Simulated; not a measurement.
# BSiNH (quartet): inputs that go wrong

2 inputs are run for BSiNH (quartet) as typed; the log has to tell whether the result can be used and what must change.

Program: an electronic-structure code, Gaussian basis. Level of theory: the settings change from run to run. These are calculated values, not measurements.

22 further runs of the same task are left out: 10 that didn't finish, 12 set aside as unsound or not needed.

## 1. The geometry

The geometry is a PBE0/def2-TZVP stationary point (not a proven minimum) of the parent state, kept for this charge and spin.

4 atoms, charge 0, spin multiplicity 4.

Atoms are counted from 1 here; the program's logs count them from 0.

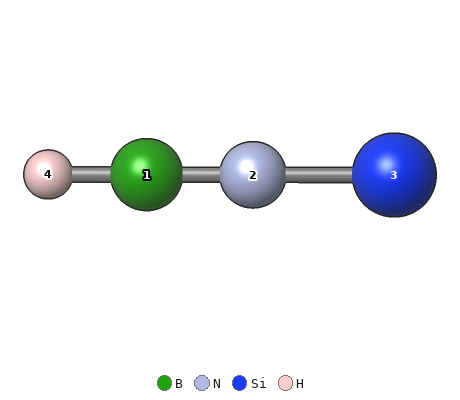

The geometry (boron green, nitrogen light blue, silicon blue, hydrogen pink); atoms are numbered from 1 in the order of the file.

Geometry (Å):

```csv
atom,x (Å),y (Å),z (Å)
B1,0.0000,0.0000,0.7610
N2,0.0000,0.0000,-0.5052
Si3,0.0000,0.0000,-2.1882
H4,0.0000,0.0000,1.9325
```

## 2. Input 1

File in.yaml:

```yaml
crystal:
  periodic: [false, false, false]
  atoms:
    - {symbol: B, position_ang: [0.000000, 0.000000, 0.760975]}
    - {symbol: N, position_ang: [0.000000, 0.000000, -0.505225]}
    - {symbol: Si, position_ang: [0.000000, 0.000000, -2.188225]}
    - {symbol: H, position_ang: [0.000000, 0.000000, 1.932475]}
basis:
  gaussian: {orbitals: STO-3G}
magnetization: {spin_polarized: false, initial_magnetization: 3}
correlation: {method: ccsd_t, frozen_orbitals: {B: 9}}
```

Started as:

```
$ dft run in.yaml --threads 1 --pin off --events-out ev --progress --plain --max-ram 2393MiB
```

The log of the run:

```text
Functional definition: HF
  name "HF"
  cite "Fock, Z. Phys. 61, 126 (1930) doi:10.1007/BF01340294"
  parent pbe
  exchange = exact_x
  correlation = 0
Error: "frozen_orbitals" has no count for N
```

It took 0.03 s on 1 thread of Intel Xeon Platinum 8488C, shared host.

Diagnosis: The run was refused. The frozen-orbital counts are incomplete or too large. Fix: leave frozen_orbitals out, or give each element a count that its core has.

## 3. Input 2

File in.yaml:

```yaml
crystal:
  periodic: [false, false, false]
  atoms:
    - {symbol: B, position_ang: [0.000000, 0.000000, 0.402708]}
    - {symbol: N, position_ang: [0.000000, 0.000000, -0.267365]}
    - {symbol: Si, position_ang: [0.000000, 0.000000, -1.158009]}
    - {symbol: H, position_ang: [0.000000, 0.000000, 1.022666]}
basis:
  gaussian: {orbitals: "6-31G*"}
magnetization: {spin_polarized: false, initial_magnetization: 3}
correlation: {method: mp2, electrons: all}
```

The command is unchanged.

The log of the run:

```text
Functional definition: HF
  name "HF"
  cite "Fock, Z. Phys. 61, 126 (1930) doi:10.1007/BF01340294"
  parent pbe
  exchange = exact_x
  correlation = 0
476 factors; integrals over basis functions are off by at most 9.8e-4 eV
mean field evaluation 1: about -9892.4582 eV, gradient 8.4e1 eV
mean field evaluation 2: about -9892.7301 eV, gradient 8.4e1 eV
mean field evaluation 4: about -9905.6624 eV, gradient 1.0e1 eV
mean field evaluation 8: about -9906.0922 eV, gradient 9.3e-1 eV
mean field evaluation 16: about -9887.1012 eV, gradient 8.8e1 eV
mean field evaluation 32: about -9906.1022 eV, gradient 2.4e-1 eV
a density is far from that of the atoms, so the factors are made again for it
514 factors; integrals over basis functions are off by at most 9.8e-4 eV
mean field evaluation 64: about -9895.1942 eV, gradient 6.6e1 eV
mean field -9906.10290995 eV, -364.0425673430 hartree, gradient 2.5e-6 eV, S^2 3.750000; 3 other end points of the search recorded, 0 dependent functions left out
mean field evaluation 96: about -9890.1031 eV, gradient 4.9e1 eV
reference -9906.10290995 eV, -364.0425673430 hartree; 15, 12 occupied and 36, 39 virtual orbitals, 514 factors
second order -7.74557809 eV of doubles, -0.02725808 eV of singles
Total energy: -9913.87574611 eV, -364.3282138033 hartree
```

It took 0.99 s on 1 thread of Intel Xeon Platinum 8488C, shared host.

**Diagnosis.** The run converged, which proves nothing about the input. The coordinates are scaled by the bohr-ångström factor. The shortest distance is 0.62 Å, against 1.17 Å in the geometry of step 1. Its energy belongs to another geometry. Cure: restore the coordinates in ångström.

## 4. How the runs ended

```csv
input,level,ended,cause,time
1,CCSD(T) on ROHF/STO-3G,refused,the frozen-orbital counts are incomplete or too large,0.03 s
2,MP2 on ROHF/6-31G*,converged,the coordinates are scaled by the bohr-ångström factor,0.99 s
```

1 refused, 1 converged. The input that converges on a wrong geometry or spin is the dangerous one: no error points at it, so geometry and ⟨S²⟩ have to be checked.
